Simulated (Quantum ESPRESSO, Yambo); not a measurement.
# Ta2O5 (Pmmm): Bethe-Salpeter spectra with Yambo, part 2 of 3

Aim: the absorption spectrum of Ta2O5 (Pmmm) with electron-hole interaction, and what each part of the kernel does.

Quantum ESPRESSO 7.5 and Yambo 5.3.0; PBE and many-body steps on it, plane waves. Known limits of the many-body steps: not at the basis limit; no spin-orbit coupling; coarse k mesh; bindings not settled in the k mesh.

So far. Step 4 (Screening and self-energy, 4×4×2 mesh, 89 bands …): The gap on the mesh goes from 0.22 eV to 1.27 eV, a correction of +1.04 eV. Step 5 (Excitons): The lowest state lies at 1.197 eV, 0.321 eV under the direct gap.

### Step 6. Levels from G0W0

This step: Bethe-Salpeter equation on PBE with G0W0 levels, plane waves, norm-conserving pseudopotentials.

bse4.in

```
optics
bss
bse
em1s
dipoles
rim_cut
RandQpts= 1000000
RandGvec= 1 RL
Chimod= "HARTREE"
BSKmod= "SEX"
BSEmod= "resonant"
BSSmod= "d"
BSENGexx= 30 Ry
BSENGBlk= 6 Ry
% BSEQptR
 1 | 1 |
%
% BSEBands
 22 | 33 |
%
% BEnRange
 0 | 5 | eV
%
% BDmRange
 0.1 | 0.1 | eV
%
BEnSteps= 101
% BLongDir
 1 | 0 | 0 |
%
% BndsRnXs
 1 | 56 |
%
NGsBlkXs= 6 Ry
% LongDrXs
 1 | 1 | 1 |
%
KfnQPdb= "E < ./gw1/ndb.QP"
WRbsWF
```

Launch:

```
$ OMP_NUM_THREADS=1 mpirun -n 4 yambo -F bse4.in -J bse4,bse3_W -C bse4 > bse4.log
```

The log of the run:

```text
 Yambo, version 5.3.0

 [02] CORE Variables Setup
 =========================

  [... cell, symmetries and grids as in the set-up ...]

  [02.05] Energies & Occupations
  ==============================

  [X] === General ===
  [X] Electronic Temperature                        :  0.000000  0.000000 [eV K]
  [X] Bosonic    Temperature                        :  0.000000  0.000000 [eV K]
  [X] Finite Temperature mode                       : no
  [X] El. density                                   :  0.62861E+24 [cm-3]
  [X] Fermi Level                                   :  9.172840 [eV]

  [X] === Gaps and Widths ===
  [X] Conduction Band Min                           :  0.222182 [eV]
  [X] Valence Band Max                              :  0.000000 [eV]
  [X] Filled Bands                                  :  28
  [X] Empty Bands                                   :   29   89
  [X] Direct Gap                                    :  0.400134 [eV]
  [X] Direct Gap localized at k                     :  17
  [X] Indirect Gap                                  :  0.222182 [eV]
  [X] Indirect Gap between kpts                     :  18  13
  [X] Last valence band width                       :  1.349068 [eV]
  [X] 1st conduction band width                     :  1.212872 [eV]

 [03] Transferred momenta grid and indexing
 ==========================================

 IBZ Q-points                                      :  18
 BZ  Q-points                                      :   32

 K/Q-points units:
 rlu = crystal or reduced units; cc = cartesian coordinates; iku = interal k-units

 Q [ 1]         [rlu]:  0.000000  0.000000  0.000000
 Q [ 2]         [rlu]:  0.000000  0.000000 -0.500000
 Q [ 3]         [rlu]:  0.000000  0.250000  0.000000
[...]
[K+QP] === Gaps and Widths ===
  [K+QP] Conduction Band Min                        :  1.266906 [eV]
  [K+QP] Valence Band Max                           :  0.000000 [eV]
  [K+QP] Filled Bands                               :  28
  [K+QP] Empty Bands                                :   29   89
  [K+QP] Direct Gap                                 :  1.518258 [eV]
  [K+QP] Direct Gap localized at k                  :  17
  [K+QP] Indirect Gap                               :  1.266906 [eV]
  [K+QP] Indirect Gap between kpts                  :  18   1
  [K+QP] Last valence band width                    :  1.530626 [eV]
  [K+QP] 1st conduction band width                  :  1.268355 [eV]

  [coarse-grid] Minimum Bare Gap        [ev]:  0.222182
  [coarse-grid] Minimum Gap Correction  [ev]:  1.044723

  Eqp @ K [ 1]
  -70.42654 -67.70812 -36.95744 -36.68601 -36.58544 -34.58224 -34.49683 -34.16038
  -19.58113 -18.97407 -18.80613 -17.41921 -17.07391  -7.48688  -6.39837  -4.26406
  -4.095969 -4.048201 -3.673778 -3.104225 -3.018475 -2.611323 -2.443991 -2.140991
[...]
Eqp @ K [ 2]
[...]
Eqp @ K [ 3]
[...]
Eqp @ K [ 8]
[...]
Eqp @ K [ 9]
[...]
[... 49 further rows ...]
   13.58513  13.92145  14.48641  14.88677  16.36457  17.63965  18.02309  18.09700
   18.45546  18.73851  19.69642  20.55434  21.07641  21.41203  21.66270  23.21496

 [06] Dipoles
 ============

  [06.01] Setup: observables and procedures
  =========================================

  [WARNING] [r,Vnl^pseudo] included in position and velocity dipoles.

  [WARNING] In case H contains other non local terms, these are neglected

 [07] Static Dielectric Matrix
 =============================

    [08.01.05.02] Main kernel loop
    ==============================

    [08.01.05.03] Wave-Function Phases
    ==================================

    [BSE] WF phases found       :  52.08333 [o/o]

   [08.01.06] BSE solver(s) @q1
   ============================

   [08.01.07] Diago Solver @q1
   ===========================

 [11] Game Over & Game summary
```

Numbers from this step:

```
transitions in the window                                      : 1120
direct gap of the transition levels                            : 1.518 eV
lowest state                                                   : 1.199 eV
first strong exciton (over a fiftieth of the strongest listed) : 1.719 eV
binding of the lowest state below the direct gap               : 0.3196 eV
Coulomb term of one mesh cell                                  : 0.3828 eV
```

The binding is 0.83 times the screened Coulomb term of one mesh cell (0.38 eV), so it is not shown settled.

The lowest state lies at 1.199 eV, 0.320 eV under the direct gap.

The ε₂ has structure finer than the step of the table below, so its rows give means over 0.25 eV, whole bins alone (the curve runs from 0 to 5 eV). Peaks (eV: height): BSE 3.700: 4.92, 4.100: 6.37, 4.650: 8.40; no electron-hole interaction 2.600: 1.09, 4.100: 2.67, 4.450: 4.52, 4.700: 4.42.

Field along x; broadening 0.1 eV; transition window only. Limits: finite bands, cutoff and mesh; no spin-orbit coupling; coarse k mesh; exciton not shown settled in the k mesh. Table of ε₂ by photon energy; means over each step:

| photon energy (eV) | BSE | no electron-hole interaction |
| --- | --- | --- |
| 0.25 | 0.0332 | 0.0244 |
| 0.50 | 0.0388 | 0.0276 |
| 0.75 | 0.0465 | 0.0318 |
| 1.00 | 0.0589 | 0.0375 |
| 1.25 | 0.0841 | 0.0460 |
| 1.50 | 0.191 | 0.0618 |
| 1.75 | 0.461 | 0.111 |
| 2.00 | 0.342 | 0.345 |
| 2.25 | 1.03 | 0.257 |
| 2.50 | 0.807 | 0.698 |
| 2.75 | 0.734 | 0.766 |
| 3.00 | 0.870 | 0.590 |
| 3.25 | 0.841 | 0.615 |
| 3.50 | 1.98 | 0.828 |
| 3.75 | 3.88 | 0.983 |
| 4.00 | 4.71 | 1.89 |
| 4.25 | 4.49 | 2.51 |
| 4.50 | 5.06 | 3.95 |
| 4.75 | 5.36 | 3.78 |

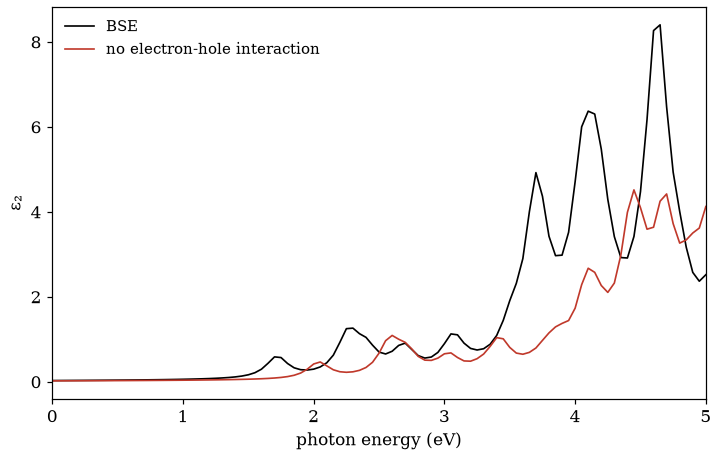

ε₂ against photon energy.

### Step 7. Triplet (no exchange term)

This step: Bethe-Salpeter equation on PBE with a scissors shift, plane waves, norm-conserving pseudopotentials.

bse5.in, as its differences from bse4.in of step 6:

```diff
@@ -12,3 +12,3 @@
 BSSmod= "d"
-BSENGexx= 30 Ry
+BSENGexx= 1 RL
 BSENGBlk= 6 Ry
@@ -37,3 +37,5 @@
 %
-KfnQPdb= "E < ./gw1/ndb.QP"
+% KfnQP_E
+ 1.118 | 1.0 | 1.0 |
+%
 WRbsWF
```

Launch:

```
$ OMP_NUM_THREADS=1 mpirun -n 4 yambo -F bse5.in -J bse5,bse3_W -C bse5 > bse5.log
```

The log of the run:

```text
 Yambo, version 5.3.0

 [02] CORE Variables Setup
 =========================

  [... cell, symmetries and grids as in the set-up ...]

  [02.05] Energies & Occupations
  ==============================

  [X] === General ===
  [X] Electronic Temperature                        :  0.000000  0.000000 [eV K]
  [X] Bosonic    Temperature                        :  0.000000  0.000000 [eV K]
  [X] Finite Temperature mode                       : no
  [X] El. density                                   :  0.62861E+24 [cm-3]
  [X] Fermi Level                                   :  9.172840 [eV]

  [X] === Gaps and Widths ===
  [X] Conduction Band Min                           :  0.222182 [eV]
  [X] Valence Band Max                              :  0.000000 [eV]
  [X] Filled Bands                                  :  28
  [X] Empty Bands                                   :   29   89
  [X] Direct Gap                                    :  0.400134 [eV]
  [X] Direct Gap localized at k                     :  17
  [X] Indirect Gap                                  :  0.222182 [eV]
  [X] Indirect Gap between kpts                     :  18  13
  [X] Last valence band width                       :  1.349068 [eV]
  [X] 1st conduction band width                     :  1.212872 [eV]

 [03] Transferred momenta grid and indexing
 ==========================================

 IBZ Q-points                                      :  18
 BZ  Q-points                                      :   32

 K/Q-points units:
 rlu = crystal or reduced units; cc = cartesian coordinates; iku = interal k-units

 Q [ 1]         [rlu]:  0.000000  0.000000  0.000000
 Q [ 2]         [rlu]:  0.000000  0.000000 -0.500000
 Q [ 3]         [rlu]:  0.000000  0.250000  0.000000
[...]
[K+QP] === Gaps and Widths ===
  [K+QP] Conduction Band Min                        :  1.340182 [eV]
  [K+QP] Valence Band Max                           :  0.000000 [eV]
  [K+QP] Filled Bands                               :  28
  [K+QP] Empty Bands                                :   29   89
  [K+QP] Direct Gap                                 :  1.518134 [eV]
  [K+QP] Direct Gap localized at k                  :  17
  [K+QP] Indirect Gap                               :  1.340182 [eV]
  [K+QP] Indirect Gap between kpts                  :  18  13
  [K+QP] Last valence band width                    :  1.349068 [eV]
  [K+QP] 1st conduction band width                  :  1.212872 [eV]

  [coarse-grid] Minimum Bare Gap        [ev]:  0.222182
  [coarse-grid] Minimum Gap Correction  [ev]:  1.118000

  Eqp @ K [ 1]
  -70.26544 -67.54702 -36.79634 -36.52491 -36.42435 -34.42114 -34.33573 -33.99929
  -19.42004 -18.81297 -18.64503 -17.25811 -16.91281  -7.32578  -6.23728  -4.10296
  -3.934873 -3.887105 -3.512682 -2.943129 -2.857380 -2.450227 -2.273842 -1.979974
[...]
Eqp @ K [ 2]
[...]
Eqp @ K [ 3]
[...]
Eqp @ K [ 8]
[...]
Eqp @ K [ 9]
[...]
[... 49 further rows ...]
   12.95520  13.29152  13.85649  14.25685  15.73464  17.00973  17.39317  17.46707
   17.82553  18.10858  19.06649  19.92441  20.44649  20.78210  21.03278  22.58503

 [06] Dipoles
 ============

  [06.01] Setup: observables and procedures
  =========================================

  [WARNING] [r,Vnl^pseudo] included in position and velocity dipoles.

  [WARNING] In case H contains other non local terms, these are neglected

 [07] Static Dielectric Matrix
 =============================

    [08.01.05.02] Main kernel loop
    ==============================

    [08.01.05.03] Wave-Function Phases
    ==================================

    [BSE] WF phases found       :  52.08333 [o/o]

   [08.01.06] BSE solver(s) @q1
   ============================

   [08.01.07] Diago Solver @q1
   ===========================

 [11] Game Over & Game summary
```

The lowest triplet lies at 1.196 eV; without spin-orbit coupling triplets are dark, so no spectrum is read.

### Step 8. Field along z

bse6.in

```
optics
bss
bse
em1s
dipoles
rim_cut
RandQpts= 1000000
RandGvec= 1 RL
Chimod= "HARTREE"
BSKmod= "SEX"
BSEmod= "resonant"
BSSmod= "h"
BSENGexx= 30 Ry
BSENGBlk= 6 Ry
% BSEQptR
 1 | 1 |
%
% BSEBands
 17 | 34 |
%
% BEnRange
 0 | 7 | eV
%
% BDmRange
 0.1 | 0.1 | eV
%
BEnSteps= 141
% BLongDir
 0 | 0 | 1 |
%
% BndsRnXs
 1 | 56 |
%
NGsBlkXs= 6 Ry
% LongDrXs
 1 | 1 | 1 |
%
% KfnQP_E
 1.118 | 1.0 | 1.0 |
%
BSHayTrs= -0.02
```

Launch:

```
$ OMP_NUM_THREADS=1 mpirun -n 4 yambo -F bse6.in -J bse6,bse3_W -C bse6 > bse6.log
```

The log of the run:

```text
 Yambo, version 5.3.0

 [02] CORE Variables Setup
 =========================

  [... cell, symmetries and grids as in the set-up ...]

  [02.05] Energies & Occupations
  ==============================

  [X] === General ===
  [X] Electronic Temperature                        :  0.000000  0.000000 [eV K]
  [X] Bosonic    Temperature                        :  0.000000  0.000000 [eV K]
  [X] Finite Temperature mode                       : no
  [X] El. density                                   :  0.62861E+24 [cm-3]
[...]
============================

   [08.01.07] Haydock Solver in the optics basis @q1 using the hermitian scheme
   ============================================================================

   Accuracy (requested)      : -0.020000 [o/o]

   [WARNING] [EPS_extend] Possible inaccuracy in the EPS prolungation

   [WARNING] [EPS_extend] Possible inaccuracy in the EPS prolungation

   [WARNING] [EPS_extend] Possible inaccuracy in the EPS prolungation

[...]
[WARNING] [EPS_extend] Possible inaccuracy in the EPS prolungation

   [WARNING] [EPS_extend] Possible inaccuracy in the EPS prolungation
   Iterations                :  112

 [11] Game Over & Game summary
```

This step gave:

```yaml
transitions_in_the_window: 2304
direct_gap_of_the_transition_levels: 1.518 eV
```

The ε₂ has structure finer than the step of the table below, so its rows give means over 0.25 eV, whole bins alone (the curve runs from 0 to 7 eV). Peaks (eV: height): BSE 3.200: 10.9, 4.550: 11.3, 5.500: 3.91, 6.900: 3.90; no electron-hole interaction 3.750: 10.7, 5.150: 10.6.

Field along z; broadening 0.1 eV; transition window only. Limits: finite bands, cutoff and mesh; no spin-orbit coupling; coarse k mesh; exciton not shown settled in the k mesh. Table of ε₂ by photon energy; means over each step:

| photon energy (eV) | BSE | no electron-hole interaction |
| --- | --- | --- |
| 0.25 | 0.0467 | 0.0336 |
| 0.50 | 0.0554 | 0.0384 |
| 0.75 | 0.0672 | 0.0446 |
| 1.00 | 0.0845 | 0.0528 |
| 1.25 | 0.112 | 0.0639 |
| 1.50 | 0.164 | 0.0802 |
| 1.75 | 0.312 | 0.106 |
| 2.00 | 1.08 | 0.159 |
| 2.25 | 1.80 | 0.344 |
| 2.50 | 2.24 | 0.911 |
| 2.75 | 1.80 | 1.94 |
| 3.00 | 4.15 | 1.46 |
| 3.25 | 8.18 | 1.42 |
| 3.50 | 2.95 | 3.13 |
| 3.75 | 1.95 | 9.01 |
| 4.00 | 3.47 | 3.85 |
| 4.25 | 3.77 | 1.65 |
| 4.50 | 9.22 | 2.91 |
| 4.75 | 5.45 | 4.19 |
| 5.00 | 2.71 | 7.15 |
| 5.25 | 2.04 | 7.51 |
| 5.50 | 3.09 | 2.78 |
| 5.75 | 1.72 | 2.06 |
| 6.00 | 1.84 | 1.91 |
| 6.25 | 2.29 | 1.97 |
| 6.50 | 1.90 | 1.64 |
| 6.75 | 2.36 | 1.57 |

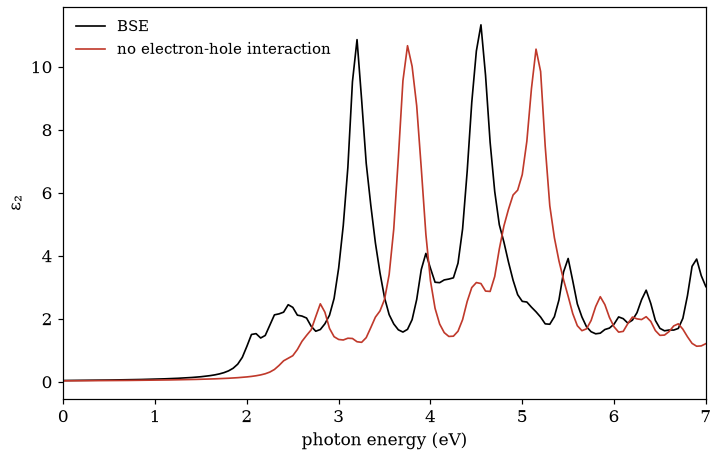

ε₂, plotted against photon energy.

### Step 9. Beyond Tamm-Dancoff

bse7.in

```
optics
bss
bse
em1s
dipoles
rim_cut
RandQpts= 1000000
RandGvec= 1 RL
Chimod= "HARTREE"
BSKmod= "SEX"
BSEmod= "coupling"
BSSmod= "d"
BSENGexx= 30 Ry
BSENGBlk= 6 Ry
% BSEQptR
 1 | 1 |
%
% BSEBands
 22 | 33 |
%
% BEnRange
 0 | 5 | eV
%
% BDmRange
 0.1 | 0.1 | eV
%
BEnSteps= 101
% BLongDir
 1 | 0 | 0 |
%
% BndsRnXs
 1 | 56 |
%
NGsBlkXs= 6 Ry
% LongDrXs
 1 | 1 | 1 |
%
% KfnQP_E
 1.118 | 1.0 | 1.0 |
%
WRbsWF
```

Launch:

```
$ OMP_NUM_THREADS=1 mpirun -n 4 yambo -F bse7.in -J bse7,bse3_W -C bse7 > bse7.log
```

The log of the run:

```text
 Yambo, version 5.3.0

 [02] CORE Variables Setup
 =========================

  [... cell, symmetries and grids as in the set-up ...]

  [02.05] Energies & Occupations
  ==============================

  [X] === General ===
  [X] Electronic Temperature                        :  0.000000  0.000000 [eV K]
  [X] Bosonic    Temperature                        :  0.000000  0.000000 [eV K]
  [X] Finite Temperature mode                       : no
  [X] El. density                                   :  0.62861E+24 [cm-3]
[...]
=========================================

  [WARNING] [r,Vnl^pseudo] included in position and velocity dipoles.

  [WARNING] In case H contains other non local terms, these are neglected

 [07] Static Dielectric Matrix
 =============================

    [08.01.05.02] Main kernel loop
    ==============================

    [08.01.05.03] Wave-Function Phases
    ==================================

    [BSE] WF phases found       :  52.08333 [o/o]

   [08.01.06] BSE solver(s) @q1
   ============================

   [08.01.07] Diago Solver @q1
   ===========================

   [WARNING] Parallel non-herm diag not yet implemented. Switching to LK

 [11] Game Over & Game summary
```

This step gave:

* transitions in the window: 1120
* direct gap of the transition levels: 1.518 eV
* lowest state: 1.197 eV
* first strong exciton (over a fiftieth of the strongest listed): 1.824 eV
* binding of the lowest state below the direct gap: 0.3212 eV
* Coulomb term of one mesh cell: 0.3828 eV

The binding is 0.84 times the screened Coulomb term of one mesh cell (0.38 eV), so it is not shown settled.

The lowest state lies at 1.197 eV, 0.321 eV under the direct gap.

### Step 10. Finite momentum (q 2)

bse8.in, as its differences from bse7.in of step 9:

```diff
@@ -10,3 +10,3 @@
 BSKmod= "SEX"
-BSEmod= "coupling"
+BSEmod= "resonant"
 BSSmod= "d"
@@ -15,6 +15,6 @@
 % BSEQptR
- 1 | 1 |
+ 2 | 2 |
 %
 % BSEBands
- 22 | 33 |
+ 24 | 31 |
 %
```

Launch:

```
$ OMP_NUM_THREADS=1 mpirun -n 4 yambo -F bse8.in -J bse8,bse3_W -C bse8 > bse8.log
```

The log of the run:

```text
 Yambo, version 5.3.0

 [02] CORE Variables Setup
 =========================

  [... cell, symmetries and grids as in the set-up ...]

  [02.05] Energies & Occupations
  ==============================

  [X] === General ===
  [X] Electronic Temperature                        :  0.000000  0.000000 [eV K]
  [X] Bosonic    Temperature                        :  0.000000  0.000000 [eV K]
  [X] Finite Temperature mode                       : no
  [X] El. density                                   :  0.62861E+24 [cm-3]
[...]
[06] Dipoles
 ============

  [06.01] Setup: observables and procedures
  =========================================

  [WARNING] [r,Vnl^pseudo] included in position and velocity dipoles.

  [WARNING] In case H contains other non local terms, these are neglected

 [07] Static Dielectric Matrix
 =============================

    [08.01.05.02] Main kernel loop
    ==============================

    [08.01.05.03] Wave-Function Phases
    ==================================

    [BSE] WF phases found       :  52.08333 [o/o]

   [08.01.06] BSE solver(s) @q2
   ============================

   [08.01.07] Diago Solver @q2
   ===========================

 [11] Game Over & Game summary
```

Numbers from this step:

| Property | Result |
| --- | --- |
| transitions in the window | 480 |
| lowest state | 1.196 eV |
| first strong exciton (over a fiftieth of the strongest listed) | 1.804 eV |

The lowest state lies at 1.196 eV.

### Step 11. Finite momentum (q 3)

bse9.in, as its differences from bse8.in of step 10:

```diff
@@ -15,3 +15,3 @@
 % BSEQptR
- 2 | 2 |
+ 3 | 3 |
 %
```

Launch:

```
$ OMP_NUM_THREADS=1 mpirun -n 4 yambo -F bse9.in -J bse9,bse3_W -C bse9 > bse9.log
```

The log of the run:

```text
 Yambo, version 5.3.0

 [02] CORE Variables Setup
 =========================

  [... cell, symmetries and grids as in the set-up ...]

  [02.05] Energies & Occupations
  ==============================

  [X] === General ===
  [X] Electronic Temperature                        :  0.000000  0.000000 [eV K]
  [X] Bosonic    Temperature                        :  0.000000  0.000000 [eV K]
  [X] Finite Temperature mode                       : no
  [X] El. density                                   :  0.62861E+24 [cm-3]
[...]
[06] Dipoles
 ============

  [06.01] Setup: observables and procedures
  =========================================

  [WARNING] [r,Vnl^pseudo] included in position and velocity dipoles.

  [WARNING] In case H contains other non local terms, these are neglected

 [07] Static Dielectric Matrix
 =============================

    [08.01.05.02] Main kernel loop
    ==============================

    [08.01.05.03] Wave-Function Phases
    ==================================

    [BSE] WF phases found       :  52.08333 [o/o]

   [08.01.06] BSE solver(s) @q3
   ============================

   [08.01.07] Diago Solver @q3
   ===========================

 [11] Game Over & Game summary
```

Numbers from this step:

```yaml
transitions_in_the_window: 480
lowest_state: 1.196 eV
first_strong_exciton_over_a_fiftieth_of_the_strongest_listed: 1.196 eV
```

The lowest state lies at 1.196 eV.

The ε₂ has structure finer than the step of the table below, so its rows give means over 0.5 eV, whole bins alone (the curve runs from 0 to 5 eV). Peaks (eV: height): BSE 3.85: 2.17, 4.60: 8.24; no electron-hole interaction 4.15: 2.36.

Longitudinal response along q; broadening 0.1 eV; transition window only; momentum transfer q number 3. Limits: finite bands, cutoff and mesh; no spin-orbit coupling; coarse k mesh; exciton not shown settled in the k mesh. The ε₂ by photon energy; means over each step:

| photon energy (eV) | BSE | no electron-hole interaction |
| --- | --- | --- |
| 0.5 | 0.0217 | 0.0149 |
| 1.0 | 0.129 | 0.0283 |
| 1.5 | 0.114 | 0.136 |
| 2.0 | 0.169 | 0.156 |
| 2.5 | 0.115 | 0.146 |
| 3.0 | 0.263 | 0.139 |
| 3.5 | 0.664 | 0.318 |
| 4.0 | 1.46 | 1.27 |
| 4.5 | 4.83 | 1.42 |

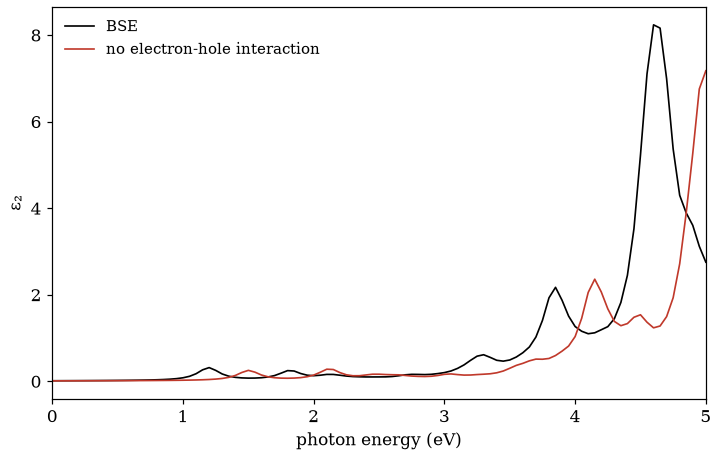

ε₂ against photon energy.

[end of part 2 of 3]

[Paths, hosts, dates, memory and timing lines, banners, echoed tables and standing remarks are left out of the program output.]

[Logs are printed without paths, hosts, clocks, repeated set-up lines and the standing remarks that a program may print on its own settings, such as how far it seeks lower states.]

[Runs of the session that timed out or met a known fault of the program may be left out.]

[Hosts, paths, dates, database ids (printed as entryN), source tags and the programs' standing remarks are cut or masked in the printed files.]
